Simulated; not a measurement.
# CH2N (doublet): one geometry, many settings

What do other methods and options give for CH2N (doublet) at this geometry, and how long do they take?

Computed with an electronic-structure code, Gaussian basis. Level: the settings change from run to run.

18 further runs of the same task are left out: 8 that didn't finish, 10 set aside as unsound or not needed. Runs told in other sessions of the task aren't counted.

### Step 1. The geometry

The geometry is a PBE0/def2-TZVP stationary point (not a proven minimum).

4 atoms, charge 0, spin multiplicity 2.

Atoms are counted from 1 here; the program's logs count them from 0.

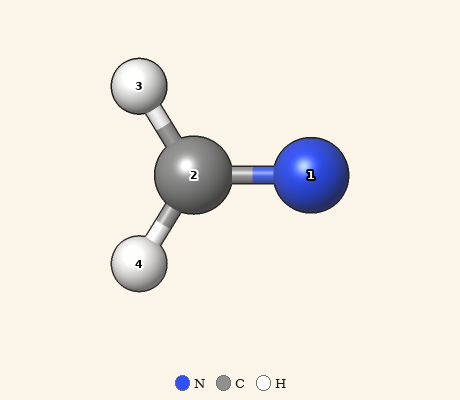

The geometry (nitrogen blue, carbon grey, hydrogen white); atoms are numbered from 1 in the order of the file.

As a file:

```xyz
4
charge 0, multiplicity 2
N     0.0000    0.0000    0.6600
C     0.0000    0.0000   -0.5768
H     0.0000   -0.9374   -1.1497
H     0.0000    0.9373   -1.1497
```

### Step 2. CCSD(T) on UHF/cc-pVDZ

File in.yaml:

```yaml
crystal:
  periodic: [false, false, false]
  atoms:
    - {symbol: N, position_ang: [0.000000, 0.000000, 0.660040]}
    - {symbol: C, position_ang: [0.000000, 0.000000, -0.576764]}
    - {symbol: H, position_ang: [0.000000, -0.937350, -1.149693]}
    - {symbol: H, position_ang: [0.000000, 0.937349, -1.149693]}
basis:
  gaussian: {orbitals: cc-pVDZ, point_charges: [{charge: -0.50, position_ang: [4.140, -0.312, -0.528]}]}
magnetization: {spin_polarized: true, initial_magnetization: 1}
correlation: {method: ccsd_t, electrons: valence}
scf: {lower_state_search: full}
```

The run is started by

```console
dft run in.yaml --threads 1 --pin off --events-out ev --progress --plain --max-ram 2393MiB
```

Output, cut to the lines that bear on the results:

```text
Functional definition: HF
  name "HF"
  cite "Fock, Z. Phys. 61, 126 (1930) doi:10.1007/BF01340294"
  parent pbe
[...]
353 factors; integrals over basis functions are off by at most 1.1e-3 eV
[...]
mean field -2542.65287270 eV, -93.4407695998 hartree, gradient 2.2e-6 eV, S^2 0.934927; 3 other end points of the search recorded, 0 dependent functions left out
2 core orbitals not correlated: weight in the atoms' cores, before any rotation towards them, 1.000 or more for the frozen orbitals, at most 0.000 for the correlated occupied ones
reference -2542.65287270 eV, -93.4407695998 hartree; 6, 5 occupied and 30, 31 virtual orbitals, 353 factors
second order -6.71043823 eV of doubles, -0.00000000 eV of singles
cycle   1  -7.20658767 eV  change   -5.0e-1 eV  update   8.1e-2
[...]
cycle  11  -7.70936947 eV  change   -6.7e-7 eV  update   1.2e-5
perturbative correction -0.24745777 eV, -0.0090939052 hartree
Total energy: -2550.60969993 eV, -93.7331776073 hartree
```

Wall time 0.78 s (1 thread of Arm Neoverse V2, shared host).

From the report: ⟨S²⟩ of the determinant 0.935 (pure doublet: 0.75); correlation -7.9568 eV; T1 0.043; largest double amplitude 0.12.

### Step 3. BCCD(T) on UHF/def2-mTZVP

File in.yaml:

```yaml
crystal:
  periodic: [false, false, false]
  atoms:
    - {symbol: N, position_ang: [0.000000, 0.000000, 0.660040]}
    - {symbol: C, position_ang: [0.000000, 0.000000, -0.576764]}
    - {symbol: H, position_ang: [0.000000, -0.937350, -1.149693]}
    - {symbol: H, position_ang: [0.000000, 0.937349, -1.149693]}
basis:
  gaussian: {orbitals: def2-mTZVP}
magnetization: {spin_polarized: true, initial_magnetization: 1}
correlation: {method: bccd_t, electrons: outside_noble_gas}
accuracy: high
scf: {omitted_lower_state_checks: [cluster_reference]}
output: {forces: true}
```

Same command.

Output, cut to the lines that bear on the results:

```text
Functional definition: HF
  name "HF"
  cite "Fock, Z. Phys. 61, 126 (1930) doi:10.1007/BF01340294"
  parent pbe
[...]
837 factors; integrals over basis functions are off by at most 3.8e-9 eV
[...]
mean field -2543.15970191 eV, -93.4593952296 hartree, gradient 1.3e-8 eV, S^2 0.942824; 0 other end points of the search recorded, 0 dependent functions left out
2 core orbitals not correlated: weight in the atoms' cores, before any rotation towards them, 1.000 or more for the frozen orbitals, at most 0.000 for the correlated occupied ones
reference -2543.15970191 eV, -93.4593952296 hartree; 6, 5 occupied and 36, 37 virtual orbitals, 837 factors
second order -6.83066754 eV of doubles, -0.00000000 eV of singles
cycle   1  -7.28672624 eV  change   -4.6e-1 eV  update   8.4e-2
[...]
cycle  24  -7.73913751 eV  change  -2.2e-10 eV  update  7.8e-10
perturbative correction -0.33011557 eV, -0.0121315234 hartree
[...]
Total energy: -2551.22895499 eV, -93.7559348107 hartree
Atom 0 at     0.000000     0.000000     0.660040 Å, force    -0.000000    -0.000000     1.532203 eV/Å
Atom 1 at     0.000000     0.000000    -0.576764 Å, force     0.000000     0.000000    -1.434507 eV/Å
Atom 2 at     0.000000    -0.937350    -1.149693 Å, force     0.000000    -0.013599    -0.048848 eV/Å
Atom 3 at     0.000000     0.937349    -1.149693 Å, force    -0.000000     0.013599    -0.048848 eV/Å
Dipole moment:    -0.000000     0.000000    -0.517464 e Å
Checks for a lower state left out: cluster_reference
```

It took 12 s on 1 thread of Arm Neoverse V2, shared host; peak memory 0.33 GiB.

From the report: ⟨S²⟩ of the determinant 0.943 (pure doublet: 0.75); correlation -8.0693 eV; largest double amplitude 0.11.

### Step 4. CCSDT on UHF/cc-pVDZ

Edit in.yaml of step 3 so:

```diff
@@ -8,7 +8,4 @@
 basis:
-  gaussian: {orbitals: def2-mTZVP}
+  gaussian: {orbitals: cc-pVDZ}
 magnetization: {spin_polarized: true, initial_magnetization: 1}
-correlation: {method: bccd_t, electrons: outside_noble_gas}
-accuracy: high
-scf: {omitted_lower_state_checks: [cluster_reference]}
-output: {forces: true}
+correlation: {method: ccsdt, electrons: valence, diis_vectors: 1}
```

Launched as before.

Output, cut to the lines that bear on the results:

```text
Functional definition: HF
  name "HF"
  cite "Fock, Z. Phys. 61, 126 (1930) doi:10.1007/BF01340294"
  parent pbe
[...]
702 factors; integrals over basis functions are off by at most 2.0e-7 eV
[...]
mean field -2542.64036866 eV, -93.4403100846 hartree, gradient 2.3e-6 eV, S^2 0.932847; 0 other end points of the search recorded, 0 dependent functions left out
2 core orbitals not correlated: weight in the atoms' cores, before any rotation towards them, 1.000 or more for the frozen orbitals, at most 0.000 for the correlated occupied ones
reference -2542.64036866 eV, -93.4403100846 hartree; 6, 5 occupied and 30, 31 virtual orbitals, 702 factors
second order -6.71287729 eV of doubles, -0.00000000 eV of singles
cycle   1  -7.20813212 eV  change   -5.0e-1 eV  update   8.8e-2
[...]
cycle  50  -7.98744806 eV  change   -2.9e-7 eV  update   2.9e-7
Total energy: -2550.62781672 eV, -93.7338433867 hartree
```

Run time: 19 s. Hardware: 1 thread of Arm Neoverse V2, shared host.

From the report: ⟨S²⟩ of the determinant 0.933 (pure doublet: 0.75); correlation -7.9874 eV; T1 0.045; largest double amplitude 0.15.

### Step 5. CCSDT on ROHF/def2-SVP

Edit in.yaml of step 4 so:

```diff
@@ -8,4 +8,5 @@
 basis:
-  gaussian: {orbitals: cc-pVDZ}
-magnetization: {spin_polarized: true, initial_magnetization: 1}
-correlation: {method: ccsdt, electrons: valence, diis_vectors: 1}
+  gaussian: {orbitals: def2-SVP}
+magnetization: {spin_polarized: false, initial_magnetization: 1}
+correlation: {method: ccsdt, electrons: outside_noble_gas}
+output: {forces: true}
```

The command is unchanged.

Output, cut to the lines that bear on the results:

```text
Functional definition: HF
  name "HF"
  cite "Fock, Z. Phys. 61, 126 (1930) doi:10.1007/BF01340294"
  parent pbe
[...]
710 factors; integrals over basis functions are off by at most 1.4e-7 eV
[...]
mean field -2540.13691828 eV, -93.3483099803 hartree, gradient 1.1e-6 eV, S^2 0.750000; 0 other end points of the search recorded, 0 dependent functions left out
2 core orbitals not correlated: weight in the atoms' cores, before any rotation towards them, 1.000 or more for the frozen orbitals, at most 0.000 for the correlated occupied ones
reference -2540.13691828 eV, -93.3483099803 hartree; 6, 5 occupied and 30, 31 virtual orbitals, 710 factors
second order -7.14270099 eV of doubles, -0.08737330 eV of singles
cycle   1  -7.61751027 eV  change   -3.9e-1 eV  update   8.3e-2
[...]
cycle  18  -8.24749698 eV  change   -4.6e-7 eV  update   4.4e-7
[...]
Total energy: -2548.38441526 eV, -93.6513999039 hartree
Atom 0 at     0.000000     0.000000     0.660040 Å, force     0.000000     0.000000     1.777727 eV/Å
Atom 1 at     0.000000     0.000000    -0.576764 Å, force    -0.000000    -0.000000    -1.333533 eV/Å
Atom 2 at     0.000000    -0.937350    -1.149693 Å, force     0.000000    -0.276044    -0.222097 eV/Å
Atom 3 at     0.000000     0.937349    -1.149693 Å, force    -0.000000     0.276044    -0.222097 eV/Å
Dipole moment:     0.000000     0.000000    -0.476501 e Å
```

Run time: 79 s. Hardware: 1 thread of Arm Neoverse V2, shared host; peak memory 1.1 GiB.

From the report: correlation -8.2475 eV; T1 0.025; largest double amplitude 0.15.

### Step 6. The runs in one table

Where basis and cores are those of an earlier UCCSDT(Q)/cc-pVDZ run (-2550.6480 eV), and the records show the same count of frozen orbitals and kind of state, the miss against it is given; a blank cell means that this couldn't be shown.

| level | correlated | functions | energy (eV) | from UCCSDT(Q) (meV) | time |
| --- | --- | --- | --- | --- | --- |
| CCSD(T) on UHF/cc-pVDZ (beside a point charge) | valence | 38 | -2550.6097 |  | 0.78 s |
| BCCD(T) on UHF/def2-mTZVP | outside noble gas | 44 | -2551.2290 |  | 12 s |
| CCSDT on UHF/cc-pVDZ | valence | 38 | -2550.6278 | 20.2 | 19 s |
| CCSDT on ROHF/def2-SVP | outside noble gas | 38 | -2548.3844 |  | 79 s |

### Step 7. Outcome

```
quantity                                                   value
    runs                                                       4
quickest  CCSD(T) on UHF/cc-pVDZ (beside a point charge), 0.78 s
 slowest                            CCSDT on ROHF/def2-SVP, 79 s
```

Total energies in different bases, with other cores or another treatment of relativity can't be set against each other. CCSDT on ROHF/def2-SVP took 101 times as long as CCSD(T) on UHF/cc-pVDZ (beside a point charge); the jobs differ in more than the method.
